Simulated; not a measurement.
# 2 structures of HfH3: ranking of polymorphs by energy in Python

Wanted for 2 structures of HfH3: a ranking of polymorphs by energy.

All numbers are computed with an electronic-structure code through its Python package. Level of theory: DFT LDA, plane waves, PAW.

### 1 The system

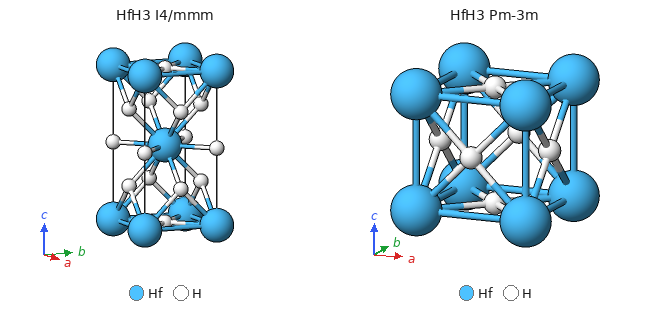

The starting structures, one conventional cell each, each at its own scale.

The script holds or builds the structure itself.

### 2 The script

Input file hfh3.py:

```python
"""Polymorphs of HfH3, after relaxing cells and atoms."""

import warnings

import dft as az
import numpy as np
import spglib


def ground_state(name, crystal):
    calc = (
        crystal.calculation()
        .functional("LDA")
        .basis(510)
        .kpoints(spacing=0.27)
        .occupations("fermi_dirac", width=0.1)
        .stress()
        .band_table()
    )
    calc = calc.relax(force_tolerance=0.02, cell=True)
    return calc.run(threads=1)


def space_group(outcome):
    sites = outcome.report["lattice"]["sites"]
    kinds = sorted({site["symbol"] for site in sites})
    cell = (outcome.lattice.cell_ang, [site["position_frac"] for site in sites], [kinds.index(site["symbol"]) for site in sites])
    return spglib.get_spacegroup(cell, symprec=0.01)


def pressure_gpa(outcome):
    return float(np.trace(outcome.report["stress_gpa"]) / 3)

warnings.simplefilter("ignore", az.DeckWarning)

phases = {}
i4_mmm = (
    az.Lattice.from_parameters(3.723685, 3.723685, 3.723685, alpha=131.59704, beta=131.59704, gamma=70.86621)
    .atom("Hf", (0.0, 0.0, 0.0))
    .atom("H", (0.75, 0.25, 0.5))
    .atom("H", (0.25, 0.75, 0.5))
    .atom("H", (0.5, 0.5, 0.0))
)
phases["I4/mmm"] = i4_mmm
pm_3m = (
    az.Lattice.cubic(3.084554)
    .space_group(221)
    .atom("Hf", (0.0, 0.0, 0.0))
    .atom("H", (0.0, 0.5, 0.5))
)
phases["Pm-3m"] = pm_3m

done = {}
for name, crystal in phases.items():
    try:
        done[name] = ground_state(name, crystal)
    except az.NonConvergedError as error:
        print(name, "did not converge:", str(error)[:120])

energy = {name: o.report["energy_sigma0_ev"] / len(o.lattice.sites) for name, o in done.items()}
lowest = min(energy.values())
rows = [(name, len(o.lattice.sites), 1000 * (energy[name] - lowest), space_group(o), pressure_gpa(o)) for name, o in done.items()]
rows.sort(key=lambda row: row[2])
print("     phase       atoms  dE (meV/atom)  space group     P (GPa)")
for row in rows:
    print(f"{str(row[0]):>10}  {row[1]:10d}  {row[2]:13.1f}  {str(row[3]):>11}  {row[4]:10.2f}")
print("lowest in energy:", rows[0][0])
```

### 3 What the engine is handed

The engine receives this input (first run):

```yaml
crystal:
  lattice:
    a: 3.723685
    b: 3.723685
    c: 3.723685
    alpha: 131.59704
    beta: 131.59704
    gamma: 70.86621
  atoms:
    - { symbol: Hf, position: [0.0, 0.0, 0.0] }
    - { symbol: H, position: [0.75, 0.25, 0.5] }
    - { symbol: H, position: [0.25, 0.75, 0.5] }
    - { symbol: H, position: [0.5, 0.5, 0.0] }
basis:
  ecutwfc: 510.0
kpoints:
  mp_grid:
    kspacing: 0.27
hamiltonian:
  xc: lda
scf:
  occupations:
    method: fermi_dirac
    width: 0.1
relax:
  f_tol: 0.02
  cell: {}
output:
  stress: true
  eigenvalues: true
```

### 4 Launch

Started as:

```sh
$ python hfh3.py
```

The program printed:

```text
     phase       atoms  dE (meV/atom)  space group     P (GPa)
     Pm-3m           4            0.0  Pm-3m (221)       -0.01
    I4/mmm           4           10.8  I4/mmm (139)       -0.00
lowest in energy: Pm-3m
```

Wall time 48 s (1 thread of Arm Neoverse V1, shared host); peak memory 0.45 GiB.

### 5 Inputs of later runs

The engine's inputs for the other runs:

Run 2, against run 1:

```diff
@@ -3,6 +3,3 @@
-    a: 3.723685
-    b: 3.723685
-    c: 3.723685
-    alpha: 131.59704
-    beta: 131.59704
-    gamma: 70.86621
+    bravais: cubic
+    a: 3.084554
+  space_group: 221
@@ -11,3 +8 @@
-    - { symbol: H, position: [0.75, 0.25, 0.5] }
-    - { symbol: H, position: [0.25, 0.75, 0.5] }
-    - { symbol: H, position: [0.5, 0.5, 0.0] }
+    - { symbol: H, position: [0.0, 0.5, 0.5] }
```

### 6 Run by run

From the records of these 2 runs:

```csv
run,space group at the end,energy from run 2 (meV/atom),final volume (Å³/atom),SCF cycles in all,CPU time (s)
1,I4/mmm,10.82,6.67,39,38
2,Pm-3m,0.00,6.96,31,9.2
```

Energies are extrapolated to zero smearing width, as in the script. 

### 7 How the relaxation of run 1 went

Relaxation path:

```csv
step,energy from step 1 (eV/cell),largest force component (eV/Å),pressure (GPa),volume (Å³)
1,0.0000,0.0000,-7.33,28.28
2,-0.0163,0.0000,7.92,25.54
3,-0.0451,0.0000,-0.59,26.78
4,-0.0453,0.0000,-0.04,26.70
5,-0.0450,0.0000,-0.05,26.70
6,-0.0450,0.0000,0.00,26.69
7,-0.0450,0.0000,0.00,26.69
```

Step 1 is the start.

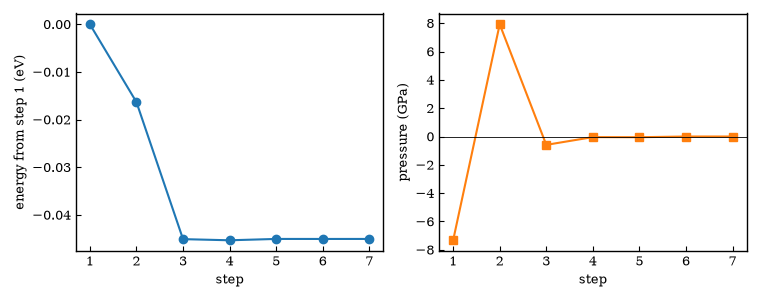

Energy and pressure along the relaxation.

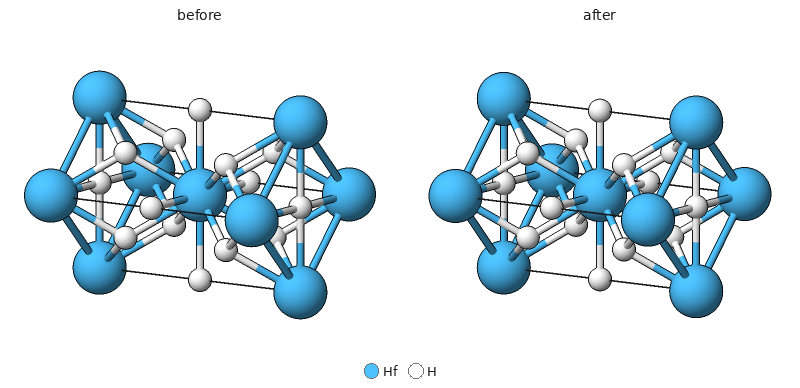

The structure before (left) and after (right) the relaxation, drawn at the same scale.

Lengths and angles in the start's conventional setting:

|  | before | after | change |
| --- | --- | --- | --- |
| a (Å) | 3.053 | 3.029 | -0.8 % |
| b (Å) | 3.053 | 3.029 | -0.8 % |
| c (Å) | 6.068 | 5.819 | -4.1 % |
| volume (Å³/atom) | 7.07 | 6.67 | -5.6 % |
| shortest distance (Å) | 2.152 | 2.100 | -2.4 % |
| space group (0.01 Å) | I4/mmm | I4/mmm | same |

Forces and stress were held to the start's 16 operations: a distortion of lower symmetry was not tested.

### 8 The relaxation of run 2, step by step

The steps of the relaxation:

```csv
step,energy from step 1 (eV/cell),largest force component (eV/Å),pressure (GPa),volume (Å³)
1,0.0000,0.0000,-7.33,29.35
2,0.0965,0.0000,17.89,25.26
3,-0.0356,0.0000,-1.04,28.03
4,-0.0363,0.0000,0.08,27.82
5,-0.0363,0.0000,0.00,27.84
6,-0.0360,0.0000,-0.01,27.84
```

Step 1 is the start. Step 2 was tried and not accepted.

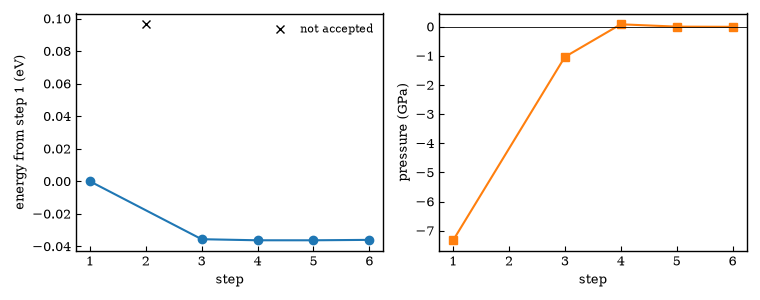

Energy and pressure along the relaxation.

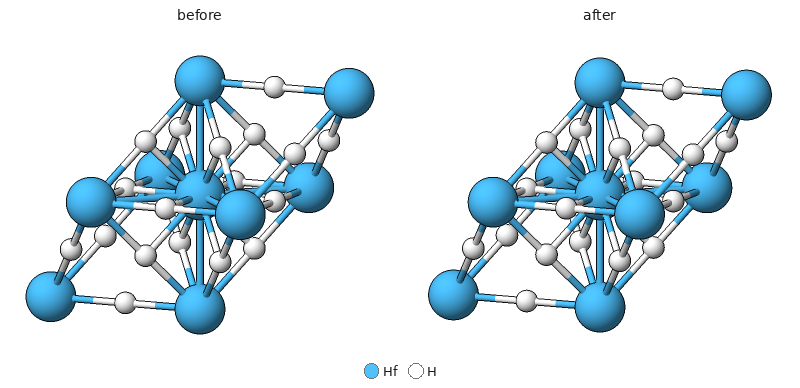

Before and after, at one scale. The change is too small to see at this scale.

|  | before | after | change |
| --- | --- | --- | --- |
| a (Å) | 3.085 | 3.031 | -1.7 % |
| b (Å) | 3.085 | 3.031 | -1.7 % |
| c (Å) | 3.085 | 3.031 | -1.7 % |
| volume (Å³/atom) | 7.34 | 6.96 | -5.1 % |
| shortest distance (Å) | 2.181 | 2.143 | -1.7 % |
| space group (0.01 Å) | Pm-3m | Pm-3m | same |

The run keeps the 48 symmetry operations of the start, so it could not have lowered the symmetry.

### 9 Results

| quantity | value |
| --- | --- |
| runs compared | 2 |
| lowest | run 2 (Pm-3m) |
| next above it by | 10.8 meV/atom |
| moves of the relaxation of run 1 | 4 |
| energy gained in run 1 | 11.3 meV/atom |
| last largest force component of run 1 | 0.0000 eV/Å |
| relaxed conventional cell of run 1 | a = 3.029 Å, b = 3.029 Å, c = 5.819 Å, α = 90.00°, β = 90.00°, γ = 90.00° |
| space group at the end of run 1 | I4/mmm |
| moves of the relaxation of run 2 | 3 |
| energy gained in run 2 | 9.1 meV/atom |
| last largest force component of run 2 | 0.0000 eV/Å |
| relaxed conventional cell of run 2 | a = 3.031 Å, b = 3.031 Å, c = 3.031 Å, α = 90.00°, β = 90.00°, γ = 90.00° |
| space group at the end of run 2 | Pm-3m |

What this shows: By space group at the end of each run: Pm-3m (+0 meV an atom, 7.0 Å³) and I4/mmm (+11 meV an atom, 6.7 Å³). In run 1, the volume shrank by 5.6 % over 4 moves, and the space group stayed I4/mmm. In run 2, the volume shrank by 5.1 % over 3 moves, and the space group stayed Pm-3m. Reading the output:
- The run is spin-unpolarised.
- For the metals among these phases the mesh is modest: their energies are good to some meV an atom at best.
- The smearing is wide enough that free energy and stress hold a thermal part of the electrons.
- Spin-orbit coupling, which matters for elements this heavy, is left out.
- The cells come from databases of deposited and of computed structures, and not all need be stable phases.
- The ranking holds among these structures alone, at zero temperature; the ground state may be another structure. Differences under a few tens of meV an atom lie within the error of mesh and functional.
